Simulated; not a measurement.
# Geometry relaxation, with input and output: Rh₄HN (part 1 of 3)

- system: Rh₄HN (slab, 6 atoms in the cell)
- method: DFT PBEsol, scalar-relativistic, plane waves, PAW, no spin polarisation

The structure derives from an entry of the Crystallography Open Database. The input holds or restrains some coordinates. Forces given for the steps count only the free coordinates. It belongs to a series of runs on one base structure; here: NH put at a hollow Rh-Rh-Rh site.

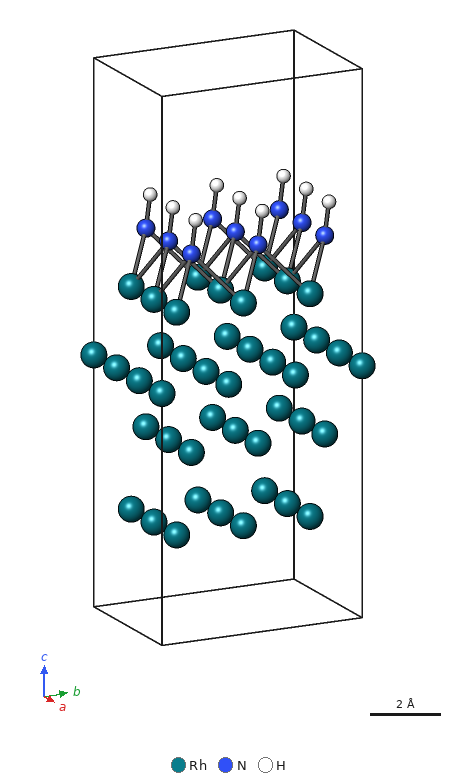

Figure 1. The starting structure (ball-and-stick view of the 3 × 3 repeat of the cell, with the vacuum cut short, seen slightly off an axis). An atom can appear more than once, as a periodic image.

Input:
```yaml
crystal:
  lattice:
    - [2.6728587958, 0.0, 0.0]
    - [-1.3364293979, 2.3147636179, 0.0]
    - [0.0, 0.0, 26.5471402043]
  atoms:
    - { symbol: Rh, position: [0.6666666667, 0.3333333333, 0.3201851474] }
    - { symbol: Rh, position: [0.3333333333, 0.6666666667, 0.4023928749] }
    - { symbol: Rh, position: [0.0, 0.0, 0.4830223565] }
    - { symbol: Rh, position: [0.6666666667, 0.3333333333, 0.5639446168] }
    - { symbol: "N", position: [0.3333333333, 0.6666666667, 0.6196945013] }
    - { symbol: H, position: [0.4192044692, 0.7013210103, 0.6573633421] }
basis:
  ecutwfc: 420
kpoints:
  mp_grid: { grid: [12, 12, 1] }
hamiltonian:
  xc: pbesol
scf:
  occupations: { method: gaussian, width: 0.1 }
output:
  forces: true
  eigenvalues: true
  write_density: true
  write_potential: true
  elf: true
  volumetric_format: npy
relax:
  adjacent_minimum: "off"
  f_tol: 0.03
  max_steps: 70
  constraints: [{ sites: [0, 1] }]
efield:
  axis: 3
  dipole_correction: true
  ramp_width: 0.04
```

Launch command:
```bash
dft run input.yaml --threads 2 --pin off --max-ram 5120MiB --backend cpu --events-out ev --progress --plain --runs-dir out
```

What the program printed:
```
Engine: dft, aarch64-unknown-linux-gnu
Pseudopotentials: kind: paw
Pseudopotential: Rh, paw, valence charge 17, recommended cutoff 420 eV (normal), Rh.paw
Pseudopotential: N, paw, valence charge 5, recommended cutoff 420 eV (normal), N.paw
Pseudopotential: H, paw, valence charge 1, recommended cutoff 420 eV (normal), H.paw
Functional definition: PBEsol
  exchange = pbesol_x
  correlation = pbesol_c
Crystal: 6 atoms, lattice volume = 164.248 Å³
Basis set: ecut = 420 eV, 3275 PW (Γ), exchange–correlation on 36×36×360 points (8 copies of the dense FFT grid, shifted against one another)
Bands: 45, of which v1, the nominal top of the filled ones, is band 37 counted from 1 (36 counted from 0)
Symmetry: 1 space group operations
Space group: P1 (ITA 1), of the structure as read, at distance tolerance 5.5e-5 Å
k-points: 74 of 144 (time reversal used)
Non-local potential: Rh, projectors of the file, l = 0: 3, l = 1: 2, l = 2: 2, l = 3: 1
Non-local potential: N, projectors of the file, l = 0: 2, l = 1: 2, l = 2: 1
Non-local potential: H, projectors of the file, l = 0: 2, l = 1: 1
PAW form: soft (Blöchl's): semilocal exchange-correlation on the pseudo side does not see the compensation charge
PAW frozen core: Rh, regenerated for the run's functional, and the local potential with it (the file was generated under x = pbe(κ = 0.804, μ = 0.2195149727645171), c = pbe(β = 0.06672455060314922))
PAW frozen core: N, regenerated for the run's functional, and the local potential with it (the file was generated under x = pbe(κ = 0.804, μ = 0.2195149727645171), c = pbe(β = 0.06672455060314922))
PAW one-centre angular grid: Rh, 590 points (default); XC on 64 Gauss nodes
PAW one-centre angular grid: N, 110 points (default); XC on 64 Gauss nodes
PAW one-centre angular grid: H, 110 points (default); XC on 64 Gauss nodes
Initial density: superposition of atomic densities (neutral atoms: chi_scale 0, normalization atom), corrected by the library's trained network
Initial wavefunctions: pseudopotential atomic-orbital guess
Functional: x = pbesol(κ = 0.804, μ = 0.12345679012345678), c = pbesol(β = 0.046)
SCF iter   1: F=—  HF=-25746.891558 eV  |F-HF|=—  |Δ(HF+E_count)|=         —  Δρ=3.62e-2  dr2=3.83e1  ethr=1.77e-3  p=0.152 e·Å  D=1.67e-1 V/Å  ΔV_dip=-4.43 eV  dr2_dipole=1.64e1  V_vac-E_F(+/−)=0.83/5.26 eV  ⟨swp⟩=8.3  Hψ=15887  notcnv=0  defer=8
efield: sawtooth ramp at fractional position 0.9688 (placed from the atoms, in the widest stretch of the axis that holds none; the zero of the levels goes with the place), width 0.0400; the density the first Hamiltonian is built on has a dipole p = 0.152 e·Å; the dipole correction subtracts the counter field D = 1.67e-1 V/Å, which shifts the + side's vacuum level by -4.43 eV against the − side's; the planar-averaged density in the ramp window peaks in size at 5.4e-6 e/Å³
preconditioner: auto → LDOS  [metal: Δε(μ)=0.001 eV  Ē_g=6.450 eV  σ=0.100 eV  W_gap=0.00  n_scr=20 (ndim 8)  ℏωp=18.8 eV  f_vac=0.572  D(μ)=6.94/eV (n_scr^D=52)  β→1.0]
SCF iter   2: F=—  HF=-25746.516018 eV  |F-HF|=—  |Δ(HF+E_count)|=   3.76e-1  Δρ=1.09e-2  dr2=2.59e-1  ethr=1.77e-3  p=0.132 e·Å  D=1.46e-1 V/Å  ΔV_dip=-3.87 eV  dr2_dipole=6.60e-2  V_vac-E_F(+/−)=1.39/5.26 eV  ⟨swp⟩=2.4  Hψ=4328  notcnv=0  defer=146
SCF iter   3: F=—  HF=-25746.525801 eV  |F-HF|=—  |Δ(HF+E_count)|=   9.78e-3  Δρ=7.56e-3  dr2=2.31e-1  ethr=3.50e-4  p=0.123 e·Å  D=1.35e-1 V/Å  ΔV_dip=-3.59 eV  dr2_dipole=1.10e-2  V_vac-E_F(+/−)=1.70/5.29 eV  ⟨swp⟩=2.5  Hψ=5485  notcnv=0  defer=146
SCF iter   4: F=—  HF=-25746.505592 eV  |F-HF|=—  |Δ(HF+E_count)|=   2.02e-2  Δρ=2.20e-3  dr2=3.11e-2  ethr=3.13e-4  p=0.118 e·Å  D=1.30e-1 V/Å  ΔV_dip=-3.45 eV  dr2_dipole=1.12e-2  V_vac-E_F(+/−)=1.79/5.24 eV  ⟨swp⟩=2.0  Hψ=5041  notcnv=0  defer=137
SCF iter   5: F=—  HF=-25746.504199 eV  |F-HF|=—  |Δ(HF+E_count)|=   1.39e-3  Δρ=8.78e-4  dr2=4.76e-3  ethr=4.21e-5  p=0.115 e·Å  D=1.26e-1 V/Å  ΔV_dip=-3.35 eV  dr2_dipole=1.59e-3  V_vac-E_F(+/−)=1.90/5.25 eV  ⟨swp⟩=2.0  Hψ=5180  notcnv=0  defer=117
SCF iter   6: F=—  HF=-25746.503850 eV  |F-HF|=—  |Δ(HF+E_count)|=   3.49e-4  Δρ=3.22e-4  dr2=9.22e-4  ethr=6.43e-6  p=0.111 e·Å  D=1.22e-1 V/Å  ΔV_dip=-3.25 eV  dr2_dipole=3.38e-5  V_vac-E_F(+/−)=1.98/5.23 eV  ⟨swp⟩=2.1  Hψ=4373  notcnv=0  defer=115
SCF iter   7: F=—  HF=-25746.503760 eV  |F-HF|=—  |Δ(HF+E_count)|=   8.94e-5  Δρ=1.60e-4  dr2=6.89e-5  ethr=1.25e-6  p=0.108 e·Å  D=1.19e-1 V/Å  ΔV_dip=-3.17 eV  dr2_dipole=2.10e-6  V_vac-E_F(+/−)=2.06/5.22 eV  ⟨swp⟩=2.1  Hψ=4648  notcnv=0  defer=115
SCF iter   8: F=—  HF=-25746.503779 eV  |F-HF|=—  |Δ(HF+E_count)|=   1.91e-5  Δρ=9.88e-5  dr2=3.23e-5  ethr=3.04e-8  p=0.107 e·Å  D=1.18e-1 V/Å  ΔV_dip=-3.14 eV  dr2_dipole=8.17e-7  V_vac-E_F(+/−)=2.08/5.22 eV  ⟨swp⟩=22.9  Hψ=38795  notcnv=0
SCF iter   9: F=-25746.503776 eV  HF=-25746.503774 eV  |F-HF|=2.30e-6  |Δ(HF+E_count)|=   5.38e-6  Δρ=3.32e-5  dr2=2.79e-6  ethr=3.04e-8  p=0.107 e·Å  D=1.18e-1 V/Å  ΔV_dip=-3.13 eV  dr2_dipole=5.41e-10  V_vac-E_F(+/−)=2.09/5.22 eV  ⟨swp⟩=17.0  Hψ=34071  notcnv=0
SCF 1 converged in 9 iterations: F = -25746.503776 eV  dr2 = 2.79e-6
  Residual-converged pass: ⟨swp⟩=1.0  Hψ=3629  notcnv=0  max |occ|·‖R‖ = 7.1e-9 eV (tolerance 1.0e-8 eV)  dr2=2.79e-6  dr2_onsite=1.40e-7  max |Δocc| = 2.1e-10
  greatest PAW one-centre occupation: 1.000 electrons in one spin orbital (limit 2), on the Rh atom at site 2 (counted from 0), in its partial waves of l = 0
relax step   1: F+E_penalty+E_count = -25746.50377638 eV  Δ(F+E_penalty+E_count) = +0.000e0 eV  max|allowed force component| = 4.072e0 eV/Å  Δτ_max = 0.0000 Å  (9 SCF iters, dr2 threshold 2.25e-5 eV, accepted)
Initial density: handed on by an earlier stage of this run
Initial wavefunctions: those handed on with the density
iter 1 solved again at ethr=2.35e-3 eV; its pass at ethr=3.10e-3 eV (dr2=1.74e0 eV) is discarded
SCF iter   1: F=—  HF=-25747.176007 eV  |F-HF|=—  |Δ(HF+E_count)|=         —  Δρ=2.48e-2  dr2=1.73e0  ethr=2.35e-3  p=0.107 e·Å  D=1.18e-1 V/Å  ΔV_dip=-3.13 eV  dr2_dipole=6.66e-1  V_vac-E_F(+/−)=2.05/5.18 eV  ⟨swp⟩=1.0  Hψ=13318  notcnv=0  defer=57
efield: sawtooth ramp at fractional position 0.9688 (handed on by an earlier solve), width 0.0400; the density the first Hamiltonian is built on has a dipole p = 0.107 e·Å; the dipole correction subtracts the counter field D = 1.18e-1 V/Å, which shifts the + side's vacuum level by -3.13 eV against the − side's; the planar-averaged density in the ramp window peaks in size at 2.2e-6 e/Å³
preconditioner: auto → LDOS  [metal: Δε(μ)=0.016 eV  Ē_g=6.781 eV  σ=0.100 eV  W_gap=0.09  n_scr=20 (ndim 8)  ℏωp=18.8 eV  f_vac=0.573  D(μ)=7.15/eV (n_scr^D=64)  β→1.0]
SCF iter   2: F=—  HF=-25747.105641 eV  |F-HF|=—  |Δ(HF+E_count)|=   7.04e-2  Δρ=6.72e-3  dr2=1.88e-1  ethr=2.34e-3  p=0.134 e·Å  D=1.48e-1 V/Å  ΔV_dip=-3.92 eV  dr2_dipole=6.51e-2  V_vac-E_F(+/−)=1.34/5.26 eV  ⟨swp⟩=2.6  Hψ=5719  notcnv=0  defer=60
SCF iter   3: F=—  HF=-25747.097124 eV  |F-HF|=—  |Δ(HF+E_count)|=   8.52e-3  Δρ=1.86e-3  dr2=9.37e-3  ethr=2.54e-4  p=0.127 e·Å  D=1.39e-1 V/Å  ΔV_dip=-3.70 eV  dr2_dipole=1.39e-4  V_vac-E_F(+/−)=1.55/5.25 eV  ⟨swp⟩=2.4  Hψ=5943  notcnv=0  defer=110
SCF iter   4: F=—  HF=-25747.095963 eV  |F-HF|=—  |Δ(HF+E_count)|=   1.16e-3  Δρ=7.01e-4  dr2=1.82e-3  ethr=1.27e-5  p=0.126 e·Å  D=1.39e-1 V/Å  ΔV_dip=-3.70 eV  dr2_dipole=1.22e-5  V_vac-E_F(+/−)=1.56/5.25 eV  ⟨swp⟩=3.1  Hψ=6713  notcnv=0  defer=112
SCF iter   5: F=—  HF=-25747.095815 eV  |F-HF|=—  |Δ(HF+E_count)|=   1.49e-4  Δρ=2.80e-4  dr2=2.80e-4  ethr=2.46e-6  p=0.126 e·Å  D=1.39e-1 V/Å  ΔV_dip=-3.70 eV  dr2_dipole=5.69e-6  V_vac-E_F(+/−)=1.56/5.26 eV  ⟨swp⟩=2.3  Hψ=4749  notcnv=0  defer=112
SCF iter   6: F=—  HF=-25747.095839 eV  |F-HF|=—  |Δ(HF+E_count)|=   2.47e-5  Δρ=1.26e-4  dr2=7.53e-5  ethr=1.35e-7  p=0.126 e·Å  D=1.39e-1 V/Å  ΔV_dip=-3.70 eV  dr2_dipole=2.66e-6  V_vac-E_F(+/−)=1.56/5.26 eV  ⟨swp⟩=19.8  Hψ=36228  notcnv=0
SCF iter   7: F=-25747.095833 eV  HF=-25747.095849 eV  |F-HF|=1.58e-5  |Δ(HF+E_count)|=   9.36e-6  Δρ=5.88e-5  dr2=2.31e-5  ethr=1.02e-7  p=0.126 e·Å  D=1.39e-1 V/Å  ΔV_dip=-3.69 eV  dr2_dipole=5.16e-7  V_vac-E_F(+/−)=1.57/5.26 eV  ⟨swp⟩=16.8  Hψ=31804  notcnv=0
SCF 2 converged in 7 iterations: F = -25747.095833 eV  dr2 = 2.31e-5
  greatest PAW one-centre occupation: 1.000 electrons in one spin orbital (limit 2), on the Rh atom at site 3 (counted from 0), in its partial waves of l = 0
relax step   2: F+E_penalty+E_count = -25747.09583282 eV  Δ(F+E_penalty+E_count) = -5.921e-1 eV  max|allowed force component| = 2.319e0 eV/Å  Δτ_max = 0.1509 Å  (7 SCF iters, dr2 threshold 1.00e-4 eV, accepted)
iter 1 solved again at ethr=6.84e-4 eV; its pass at ethr=3.10e-3 eV (dr2=5.06e-1 eV) is discarded
SCF iter   1: F=—  HF=-25747.322044 eV  |F-HF|=—  |Δ(HF+E_count)|=         —  Δρ=2.17e-2  dr2=5.16e-1  ethr=6.84e-4  p=0.126 e·Å  D=1.39e-1 V/Å  ΔV_dip=-3.69 eV  dr2_dipole=6.96e-3  V_vac-E_F(+/−)=1.59/5.28 eV  ⟨swp⟩=1.1  Hψ=14036  notcnv=0  defer=123
efield: sawtooth ramp at fractional position 0.9688 (handed on by an earlier solve), width 0.0400; the density the first Hamiltonian is built on has a dipole p = 0.126 e·Å; the dipole correction subtracts the counter field D = 1.39e-1 V/Å, which shifts the + side's vacuum level by -3.69 eV against the − side's; the planar-averaged density in the ramp window peaks in size at 6.6e-6 e/Å³
preconditioner: auto → LDOS  [metal: Δε(μ)=0.008 eV  Ē_g=7.119 eV  σ=0.100 eV  W_gap=0.04  n_scr=20 (ndim 8)  ℏωp=18.8 eV  f_vac=0.582  D(μ)=7.19/eV (n_scr^D=64)  β→1.0]
SCF iter   2: F=—  HF=-25747.805161 eV  |F-HF|=—  |Δ(HF+E_count)|=   4.83e-1  Δρ=2.06e-2  dr2=2.36e1  ethr=6.84e-4  p=0.203 e·Å  D=2.24e-1 V/Å  ΔV_dip=-5.95 eV  dr2_dipole=1.85e1  V_vac-E_F(+/−)=-0.55/5.40 eV  ⟨swp⟩=4.8  Hψ=10904  notcnv=0  defer=98  recentre
SCF iter   3: F=—  HF=-25747.242813 eV  |F-HF|=—  |Δ(HF+E_count)|=   5.62e-1  Δρ=1.28e-2  dr2=1.88e-1  ethr=6.84e-4  p=0.128 e·Å  D=1.41e-1 V/Å  ΔV_dip=-3.75 eV  dr2_dipole=1.06e-2  V_vac-E_F(+/−)=1.53/5.28 eV  ⟨swp⟩=4.1  Hψ=9579  notcnv=0  defer=133
SCF iter   4: F=—  HF=-25747.211417 eV  |F-HF|=—  |Δ(HF+E_count)|=   3.14e-2  Δρ=2.26e-3  dr2=2.58e-2  ethr=2.54e-4  p=0.106 e·Å  D=1.16e-1 V/Å  ΔV_dip=-3.09 eV  dr2_dipole=1.09e-2  V_vac-E_F(+/−)=2.18/5.27 eV  ⟨swp⟩=2.0  Hψ=5276  notcnv=0  defer=136
SCF iter   5: F=—  HF=-25747.209565 eV  |F-HF|=—  |Δ(HF+E_count)|=   1.85e-3  Δρ=9.09e-4  dr2=1.30e-2  ethr=3.48e-5  p=0.104 e·Å  D=1.15e-1 V/Å  ΔV_dip=-3.05 eV  dr2_dipole=8.74e-3  V_vac-E_F(+/−)=2.22/5.27 eV  ⟨swp⟩=2.0  Hψ=4864  notcnv=0  defer=136
SCF iter   6: F=—  HF=-25747.208524 eV  |F-HF|=—  |Δ(HF+E_count)|=   1.04e-3  Δρ=5.49e-4  dr2=6.54e-3  ethr=1.75e-5  p=0.106 e·Å  D=1.17e-1 V/Å  ΔV_dip=-3.11 eV  dr2_dipole=5.29e-3  V_vac-E_F(+/−)=2.16/5.27 eV  ⟨swp⟩=1.8  Hψ=3821  notcnv=0  defer=136
SCF iter   7: F=—  HF=-25747.207337 eV  |F-HF|=—  |Δ(HF+E_count)|=   1.19e-3  Δρ=3.61e-4  dr2=1.63e-3  ethr=8.84e-6  p=0.118 e·Å  D=1.30e-1 V/Å  ΔV_dip=-3.44 eV  dr2_dipole=1.37e-3  V_vac-E_F(+/−)=1.82/5.26 eV  ⟨swp⟩=2.1  Hψ=4141  notcnv=0  defer=136
SCF iter   8: F=—  HF=-25747.207022 eV  |F-HF|=—  |Δ(HF+E_count)|=   3.16e-4  Δρ=2.18e-4  dr2=3.19e-4  ethr=2.21e-6  p=0.136 e·Å  D=1.50e-1 V/Å  ΔV_dip=-3.99 eV  dr2_dipole=7.22e-5  V_vac-E_F(+/−)=1.27/5.26 eV  ⟨swp⟩=2.0  Hψ=4919  notcnv=0  defer=136
SCF iter   9: F=—  HF=-25747.207030 eV  |F-HF|=—  |Δ(HF+E_count)|=   8.42e-6  Δρ=7.72e-5  dr2=1.28e-4  ethr=4.31e-7  p=0.139 e·Å  D=1.53e-1 V/Å  ΔV_dip=-4.07 eV  dr2_dipole=7.82e-5  V_vac-E_F(+/−)=1.19/5.26 eV  ⟨swp⟩=2.1  Hψ=4909  notcnv=0  defer=136
SCF iter  10: F=-25747.207015 eV  HF=-25747.207016 eV  |F-HF|=1.13e-6  |Δ(HF+E_count)|=   1.39e-5  Δρ=2.64e-5  dr2=4.56e-6  ethr=1.35e-7  p=0.136 e·Å  D=1.50e-1 V/Å  ΔV_dip=-3.97 eV  dr2_dipole=7.48e-7  V_vac-E_F(+/−)=1.28/5.26 eV  ⟨swp⟩=20.3  Hψ=35193  notcnv=0
SCF 3 converged in 10 iterations: F = -25747.207015 eV  dr2 = 4.56e-6
relax step   3: F+E_penalty+E_count = -25747.20701533 eV  Δ(F+E_penalty+E_count) = -1.112e-1 eV  max|allowed force component| = 2.091e0 eV/Å  Δτ_max = 0.1910 Å  (10 SCF iters, dr2 threshold 1.00e-4 eV, accepted)
iter 1 solved again at ethr=8.96e-4 eV; its pass at ethr=3.10e-3 eV (dr2=6.63e-1 eV) is discarded
```

Cost: the PBEsol relaxation behind this (6 atoms in its input) needed 3.6 min (wall time) on 2 threads of Arm Neoverse V2, with a peak memory of 0.67 GiB. The host was shared, and the program was a development build.
